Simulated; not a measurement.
## CH$_{8}$B$_{2}$O: single-point calculation

- system: CH$_{8}$B$_{2}$O (diborane mono OMe)
- method: RHF/def2-TZVP

The geometry comes from this level: r2SCAN-D4/def2-SVP.

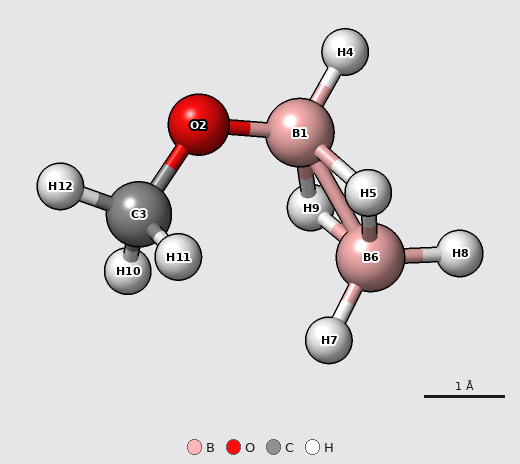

The structure as given in the input (ball-and-stick view, seen at a tilt; atoms are numbered from 1 in the order of the input).

Key numbers

```tsv
quantity	value
outcome	converged
total energy	−4539.2674 eV
SCF solution under orbital rotations	stable
HOMO	−12.52 eV
LUMO	3.10 eV
hardware	4 threads of Intel Xeon, 11 GiB of memory available, shared host
wall time	0.55 s (CPU time 1.7 s)
peak memory	0.28 GiB
```

Input file
```yaml
crystal:
  periodic: [false, false, false]
  atoms:
    - {symbol: B, position_ang: [0.957369, 0.236265, 0.401687]}
    - {symbol: O, position_ang: [0.572976, 1.065253, -0.605673]}
    - {symbol: C, position_ang: [-0.661961, 0.927246, -1.276171]}
    - {symbol: H, position_ang: [2.028014, 0.426126, 0.919477]}
    - {symbol: H, position_ang: [-0.007412, 0.088296, 1.409630]}
    - {symbol: B, position_ang: [-0.044659, -1.139302, 1.013998]}
    - {symbol: H, position_ang: [-1.122804, -1.372085, 0.531762]}
    - {symbol: H, position_ang: [0.411977, -1.797954, 1.911032]}
    - {symbol: H, position_ang: [0.848605, -1.125754, 0.082952]}
    - {symbol: H, position_ang: [-0.748325, -0.060938, -1.760985]}
    - {symbol: H, position_ang: [-1.511725, 1.044442, -0.580964]}
    - {symbol: H, position_ang: [-0.722055, 1.708395, -2.046746]}
basis:
  gaussian: {orbitals: def2-TZVP, initial_orbitals: start.molden}
hamiltonian: {xc: hf}
scf: {omitted_lower_state_checks: [starts]}
output: {orbitals: {seedname: orbitals}}
```

Launch command:
```bash
dft run in.yaml --threads 4 --pin off --events-out ev --progress --plain --max-ram 3916MiB
```

The program's output
```
Functional definition: HF
  name "HF"
  cite "Fock, Z. Phys. 61, 126 (1930) doi:10.1007/BF01340294"
  parent pbe
  exchange = exact_x
  correlation = 0
these checks for a lower state are left out or cut short: starts
1217 factors; their error is unknown
mean field evaluation 1: about -4538.5502 eV, gradient 2.2e1 eV
mean field evaluation 2: about -4539.2121 eV, gradient 7.0e-1 eV
mean field evaluation 4: about -4539.2672 eV, gradient 4.2e-1 eV
mean field -4539.26744592 eV, -166.8150018115 hartree, gradient 1.6e-5 eV, S^2 0.000000; 0 other end points of the search recorded, 0 dependent functions left out
reference -4539.26744592 eV, -166.8150018115 hartree; 16, 16 occupied and 156, 156 virtual orbitals, 1217 factors
Total energy: -4539.26744592 eV, -166.8150018115 hartree
Checks for a lower state left out: starts
```

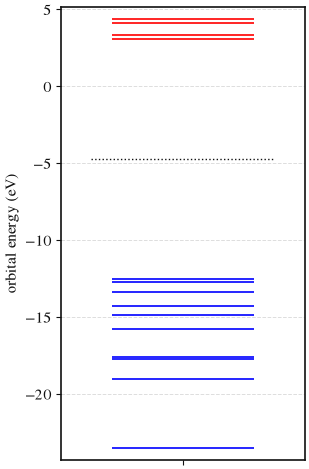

Orbital energies near the frontier; the dotted line parts filled from empty levels, and levels within 0.02 eV of each other stand side by side. Highest filled −12.52 eV, lowest empty 3.10 eV, 15.62 eV apart.
